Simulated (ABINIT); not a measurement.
# Quasiparticle gap of MgO (P6_3mc) in ABINIT

How does a plane-wave GW calculation on MgO (P6_3mc) run from the first input to the gap?

Main program and level: ABINIT 10.8.3; LDA and many-body steps on it, plane waves.

## Step 1: The starting structure

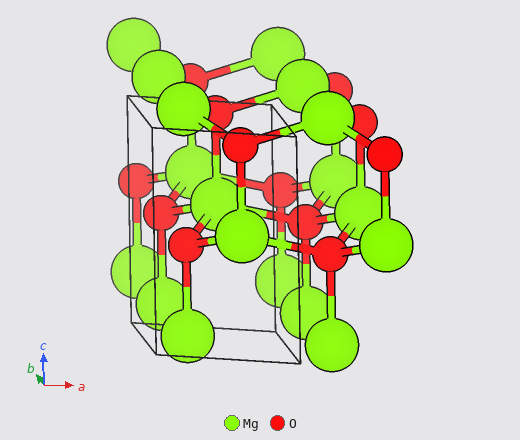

The cell as given, slightly off an axis (magnesium green, oxygen red). 2×3×1 cells are drawn. Some periodic images of atoms are drawn too.

Coordinates:

```cif
data_structure
_symmetry_space_group_name_H-M 'P 1'
_symmetry_Int_Tables_number 1
_cell_length_a 3.3078
_cell_length_b 3.3078
_cell_length_c 4.9829
_cell_angle_alpha 90.000
_cell_angle_beta 90.000
_cell_angle_gamma 120.000
_cell_volume 47.22
loop_
_atom_site_label
_atom_site_type_symbol
_atom_site_fract_x
_atom_site_fract_y
_atom_site_fract_z
_atom_site_occupancy
Mg1 Mg 0.33333 0.66667 0.00216 1
Mg2 Mg 0.66667 0.33333 0.50216 1
O3 O 0.33333 0.66667 0.40244 1
O4 O 0.66667 0.33333 0.90244 1
```

The cell and positions are those that the Materials Project relaxed with its own functionals (PBE, PBE+U or r2SCAN), kept fixed. This is not the form that MgO usually takes at ambient conditions.

## Step 2: Ground state

This step: ABINIT 10.8.3; DFT, LDA, plane waves, norm-conserving pseudopotentials.

The ground-state density comes first.

Contents of run.abi:

```
acell 3*1.0 Angstrom
rprim 
  3.307786986490 0.000000000027 0.000000000000
  -1.653893493269 2.864627560595 0.000000000000
  0.000000000000 0.000000000000 4.982881670000
ntypat 2
znucl 12 8
natom 4
typat 1 1 2 2
xred 
  0.333333333333 0.666666666667 0.002159740000
  0.666666666667 0.333333333333 0.502159740000
  0.333333333333 0.666666666667 0.402440260000
  0.666666666667 0.333333333333 0.902440260000
pp_dirpath "pseudos"
pseudos "Mg.upf, O.upf"
ecut 38
ngkpt 6 6 4
nshiftk 1
shiftk 0 0 0
kptopt 1
chksymbreak 0
nband 22
occopt 1
tolvrs 1e-10
nstep 60
prtwf 0
indata_prefix "in"
outdata_prefix "out"
tmpdata_prefix "tmp"
```

Launch:

```sh
$ OMP_NUM_THREADS=1 mpirun -n 4 abinit run.abi > log
```

Numbers of over 12 decimals in the logs are rounded to 6 here.

Log:

```text
.Version 10.8.3 of ABINIT. v10.8.2 released Aug 2026.

 Symmetries : space group P6_3 m c (#186); Bravais hP (primitive hexag.)
================================================================================
 Values of the parameters that define the memory need of the present run
     intxc =       0    ionmov =       0      iscf =       7    lmnmax =       5
     lnmax =       5     mgfft =      54  mpssoang =       3    mqgrid =    3001
     natom =       4  nloc_mem =       1    nspden =       1   nspinor =       1
    nsppol =       1      nsym =      12    n1xccc =    2501    ntypat =       2
    occopt =       1   xclevel =       1
-    mband =          22        mffmem =           1         mkmem =           6
       mpw =        3588          nfft =       69984          nkpt =          21
================================================================================
  Rough estimation (10% accuracy) of disk space for files :
================================================================================

--------------------------------------------------------------------------------
------------- Echo of variables that govern the present computation ------------
--------------------------------------------------------------------------------
 -outvars: echo values of preprocessed input variables --------
            acell      1.8897261259E+00  1.8897261259E+00  1.8897261259E+00 Bohr

      chksymbreak           0
             ecut      3.80000000E+01 Hartree
-          fftalg         312

              ixc       -1012
              kpt      0.00000000E+00  0.00000000E+00  0.00000000E+00
                       1.66666667E-01  0.00000000E+00  0.00000000E+00
                       3.33333333E-01  0.00000000E+00  0.00000000E+00
                       5.00000000E-01  0.00000000E+00  0.00000000E+00
                       1.66666667E-01  1.66666667E-01  0.00000000E+00
                       3.33333333E-01  1.66666667E-01  0.00000000E+00
                       3.33333333E-01  3.33333333E-01  0.00000000E+00
                       0.00000000E+00  0.00000000E+00  2.50000000E-01
                       1.66666667E-01  0.00000000E+00  2.50000000E-01
   [... 10 further rows ...]
                       3.33333333E-01  1.66666667E-01  5.00000000E-01
                       3.33333333E-01  3.33333333E-01  5.00000000E-01
         kptrlatt        6    0    0      0    6    0      0    0    4
          kptrlen      3.75048689E+01
P           mkmem           6
            natom           4
            nband          22
            ngfft          36      36      54
             nkpt          21
            nstep          60
             nsym          12
           ntypat           2
              occ      2.000000  2.000000  2.000000  2.000000  2.000000  2.000000
                       2.000000  2.000000  2.000000  2.000000  2.000000  2.000000
                       2.000000  2.000000  2.000000  2.000000  0.000000  0.000000
                       0.000000  0.000000  0.000000  0.000000
            prtwf           0
            rprim      3.3077869865E+00  2.7000000000E-11  0.0000000000E+00
[...]
spgroup         186

           tolvrs      1.00000000E-10

             xred      3.3333333333E-01  6.6666666667E-01  2.1597400000E-03
[...]
znucl       12.00000    8.00000

================================================================================

 chkinp: Checking input parameters for consistency.

================================================================================
== DATASET  1 ==================================================================
-   mpi_nproc: 4, omp_nthreads: 1 (-1 if OMP is not activated)

--- !DatasetInfo
iteration_state: {dtset: 1, }
dimensions: {natom: 4, nkpt: 21, mband: 22, nsppol: 1, nspinor: 1, nspden: 1, mpw: 3588, }
cutoff_energies: {ecut:  38.0, pawecutdg:  -1.0, }
electrons: {nelect:   3.20000000E+01, charge:   0.00000000E+00, occopt:   1.00000000E+00, tsmear:   1.00000000E-02, }

 Real(R)+Recip(G) space primitive vectors, cartesian coordinates (Bohr,Bohr^-1):
 R(1)=  6.2508115  0.0000000  0.0000000  G(1)=  0.1599792  0.0923641  0.0000000
 R(2)= -3.1254057  5.4133615  0.0000000  G(2)=  0.0000000  0.1847281  0.0000000
 R(3)=  0.0000000  0.0000000  9.4162817  G(3)=  0.0000000  0.0000000  0.1061990
 Unit cell volume ucvol=  3.1862722E+02 bohr^3
 Angles (23,13,12)=  9.00000000E+01  9.00000000E+01  1.20000000E+02 degrees

 getcut: wavevector=  0.0000  0.0000  0.0000  ngfft=  36  36  54
         ecut(hartree)=     38.000   => boxcut(ratio)=   2.06660

--- Pseudopotential description ------------------------------------------------
- Mg Generated using ONCVPSP code by D. R. Hamann
- 12.00000  10.00000  180309                  znucl, zion, pspdat
12 -1012 1 -1 1510                            pspcod,pspxc,lmax,lloc,mmax
     nproj     2     2     0
  pspatm : epsatm=    9.23542517
         --- l  ekb(1:nproj) -->
[...]
pspatm: atomic psp has been read  and splines computed

- O Generated using ONCVPSP code by D. R. Hamann
-  8.00000   6.00000  201201                  znucl, zion, pspdat
12 -1012 2 -1 926                             pspcod,pspxc,lmax,lloc,mmax
     nproj     2     2     1
  pspatm : epsatm=    6.27558587
[...]
tolerances: {tolvrs: 1.00E-10, }

     iter   Etot(hartree)      deltaE(h)  residm     vres2
 ETOT  1  -151.45498936456    -1.515E+02 1.254E-01 9.328E+02
 ETOT  2  -151.41701801720     3.797E-02 1.612E-02 1.122E+03
 ETOT  3  -151.80808471028    -3.911E-01 1.018E-02 1.636E+01
 ETOT  4  -151.81308592453    -5.001E-03 1.237E-03 5.812E-01
 ETOT  5  -151.81324690512    -1.610E-04 6.108E-04 1.496E-02
 ETOT  6  -151.81324958436    -2.679E-06 2.930E-04 2.959E-03
 ETOT  7  -151.81325040815    -8.238E-07 1.851E-04 1.289E-05
 ETOT  8  -151.81325041147    -3.323E-09 8.275E-05 2.693E-07
 ETOT  9  -151.81325041156    -8.569E-11 4.780E-05 3.268E-09
 ETOT 10  -151.81325041156    -5.400E-13 2.077E-05 3.422E-10
 ETOT 11  -151.81325041156    -3.126E-12 1.161E-05 1.160E-11

 At SCF step   11       vres2   =  1.16E-11 < tolvrs=  1.00E-10 =>converged.

 Cartesian components of stress tensor (hartree/bohr^3)
  sigma(1 1)=  1.84772402E-04  sigma(3 2)=  0.00000000E+00
  sigma(2 2)=  1.84772402E-04  sigma(3 1)=  0.00000000E+00
  sigma(3 3)=  1.69018262E-04  sigma(2 1)=  2.14737529E-15

--- !ResultsGS
iteration_state: {dtset: 1, }
comment   : Summary of ground state results
lattice_vectors:
- [  6.2508115,   0.0000000,   0.0000000, ]
- [ -3.1254057,   5.4133615,   0.0000000, ]
- [  0.0000000,   0.0000000,   9.4162817, ]
lattice_lengths: [   6.25081,    6.25081,    9.41628, ]
lattice_angles: [ 90.000,  90.000, 120.000, ] # degrees, (23, 13, 12)
lattice_volume:   3.1862722E+02
convergence: {deltae: -3.126E-12, res2:  1.160E-11, residm:  1.161E-05, diffor: null, }
etotal    :  -1.51813250E+02
entropy   :   0.00000000E+00
fermie    :   7.30644150E-02
cartesian_stress_tensor: # hartree/bohr^3
- [  1.84772402E-04,   2.14737529E-15,   0.00000000E+00, ]
- [  2.14737529E-15,   1.84772402E-04,   0.00000000E+00, ]
- [  0.00000000E+00,   0.00000000E+00,   1.69018262E-04, ]
pressure_GPa:  -5.2817E+00
xred      :
- [  3.3333E-01,   6.6667E-01,   2.1597E-03, Mg]
- [  6.6667E-01,   3.3333E-01,   5.0216E-01, Mg]
- [  3.3333E-01,   6.6667E-01,   4.0244E-01,  O]
- [  6.6667E-01,   3.3333E-01,   9.0244E-01,  O]
cartesian_forces: # hartree/bohr
- [ -3.36536958E-31,   3.30309495E-30,   7.36700197E-04, ]
- [  1.00961087E-30,   5.63469139E-30,   7.36700197E-04, ]
- [ -1.68268479E-30,  -5.24609198E-30,  -7.36700197E-04, ]
- [  1.00961087E-30,  -3.69169436E-30,  -7.36700197E-04, ]
force_length_stats: {min:   7.36700197E-04, max:   7.36700197E-04, mean:   7.36700197E-04, }

 Integrated electronic density in atomic spheres:
 ------------------------------------------------
 Atom  Sphere_radius  Integrated_density
[...]
4        2.00000          6.25429356
================================================================================

 ----iterations are completed or convergence reached----

 Mean square residual over all n,k,spin=   56.544E-09; max=  11.612E-06
 reduced coordinates (array xred) for    4 atoms
       0.333333333333      0.666666666667      0.002159740000
       0.666666666667      0.333333333333      0.502159740000
       0.333333333333      0.666666666667      0.402440260000
       0.666666666667      0.333333333333      0.902440260000
 rms dE/dt=  4.0052E-03; max dE/dt=  6.9916E-03; dE/dt below (all hartree)
    1       0.000000000000      0.000000000000     -0.006882381301
    2       0.000000000000      0.000000000000     -0.006882381301
    3       0.000000000000      0.000000000000      0.006991571830
    4       0.000000000000      0.000000000000      0.006991571830

 cartesian coordinates (angstrom) at end:
    1     -1.6e-11     1.909752     0.010762
    2      1.653893     0.954876     2.502203
    3     -1.6e-11     1.909752     2.005312
    4      1.653893     0.954876     4.496753

 cartesian forces (hartree/bohr) at end:
    1     -0.000000     0.000000     0.0007367
    2      0.000000     0.000000     0.0007367
    3     -0.000000    -0.000000    -0.0007367
    4      0.000000    -0.000000    -0.0007367
 frms,max,avg= 4.2533406E-04 7.3670020E-04   0.000E+00  0.000E+00 -5.798E-06 h/b

 cartesian forces (eV/Angstrom) at end:
    1     -0.000000     0.000000     0.037883
    2      0.000000     0.000000     0.037883
    3     -0.000000    -0.000000    -0.037883
    4      0.000000    -0.000000    -0.037883
 frms,max,avg= 2.1871557E-02 3.7882647E-02   0.000E+00  0.000E+00 -2.981E-04 e/A
 length scales=  1.889726125908  1.889726125908  1.889726125908 bohr
              =  1.000000000000  1.000000000000  1.000000000000 angstroms
 prteigrs : about to open file out_EIG
 Fermi (or HOMO) energy (hartree) =   0.07306   Average Vxc (hartree)=  -0.38801
 Eigenvalues (hartree) for nkpt=  21  k points:
 kpt#   1, nband= 22, wtk=  0.00694, kpt=  0.0000  0.0000  0.0000 (reduced coord)
  -2.53961   -2.53944   -1.34521   -1.34336   -1.34308   -1.34308   -1.34274   -1.34274
  -0.51235   -0.48025   -0.04923    0.04396    0.04396    0.05667    0.05667    0.07306
   0.19725    0.37936    0.44647    0.58291    0.58291    0.65718
 prteigrs : prtvol=0 or 1, do not print more k-points.

--- !EnergyTerms
iteration_state     : {dtset: 1, }
comment             : Components of total free energy in Hartree
kinetic             :  9.01996613008330E+01
hartree             :  4.93489115375277E+01
xc                  : -2.38160680521000E+01
Ewald energy        : -8.35302083942087E+01
psp_core            :  3.11556778602325E+00
local_psp           : -1.45291583662518E+02
non_local_psp       : -4.18395309271213E+01
total_energy        : -1.51813250411564E+02
total_energy_eV     : -4.13104899420691E+03
band_energy         : -2.80153133508001E+01

 Cartesian components of stress tensor (hartree/bohr^3)
  sigma(1 1)=  1.84772402E-04  sigma(3 2)=  0.00000000E+00
  sigma(2 2)=  1.84772402E-04  sigma(3 1)=  0.00000000E+00
  sigma(3 3)=  1.69018262E-04  sigma(2 1)=  2.14737529E-15

-Cartesian components of stress tensor (GPa)         [Pressure= -5.2817E+00 GPa]
- sigma(1 1)=  5.43619175E+00  sigma(3 2)=  0.00000000E+00
- sigma(2 2)=  5.43619174E+00  sigma(3 1)=  0.00000000E+00
- sigma(3 3)=  4.97268896E+00  sigma(2 1)=  6.31779622E-11

== END DATASET(S) ==============================================================
================================================================================

 -outvars: echo values of variables after computation  --------
           etotal     -1.5181325041E+02
            nband          22
             nkpt          21
          spgroup         186
 [... the other variables as echoed above ...]

 Calculation completed.
```

Run time: 19 s. Hardware: 4 MPI ranks of Arm Neoverse V1, shared host; peak memory 0.31 GiB.

Numbers from this step:

| Quantity | Value |
| --- | --- |
| total energy | -4131.0490 eV |
| gap | 3.379 eV |
| k of the valence top | 0, 0, 0 |
| k of the conduction bottom | 0, 0, 0 |
| least direct gap | 3.379 eV |
| pressure | -5.282 GPa |

The gap is direct, at Γ.

The cutoff was set for levels, not for stress, so the pressure can be off by some GPa.

[end of part 1 of 3]

[Paths, hosts, dates, memory and timing lines, banners, echoed tables and standing remarks are left out of the program output.]

[Logs are printed without paths, hosts, clocks, repeated set-up lines and the standing remarks that a program may print on its own settings, such as how far it seeks lower states.]

[Runs of the session that timed out or met a known fault of the program may be left out.]

[Hosts, paths, dates, database ids (printed as entryN), source tags and the programs' standing remarks are cut or masked in the printed files.]

[G0W0 gaps are taken among the corrected bands and points alone; a level outside them can change the order at an edge.]

[Where the unnamed code stands beside ABINIT at settings called matched, ABINIT's density can come from a denser mesh and the files from another edition; pairs whose starting gaps differed by over 0.03 eV were left out, so agreement reads better than it is.]
